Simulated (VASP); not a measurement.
# Electron bands of CuTe

CuTe in the orthorhombic space group Pmmn; a = 3.237 Å, b = 4.198 Å and c = 7.137 Å. These bands were taken from an r²SCAN calculation by VASP (10 × 7 × 5 k-points). Zero is the Fermi level.

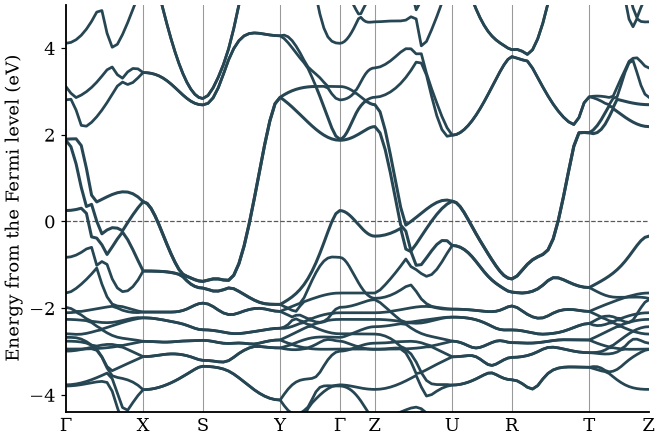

Three bands cross the Fermi level on these lines, so there is no gap. The lowest of them runs from −1.91 eV at Y to 0.30 eV between Γ and X (about 20 % of the way from Γ). Another, higher up, runs from −1.38 eV at S to 2.86 eV at Y. Spin–orbit coupling is left out; with Te in the crystal it would split and shift some of these bands, gaps included.

The run (VASP, SCF and bands, r2SCAN, CuTe, 4 atoms, k-mesh 10×7×5, cutoff 400 eV) took 3.9 min on 4 MPI ranks of Intel Xeon Platinum 8375C at 2.90GHz (Ice Lake), shared host.
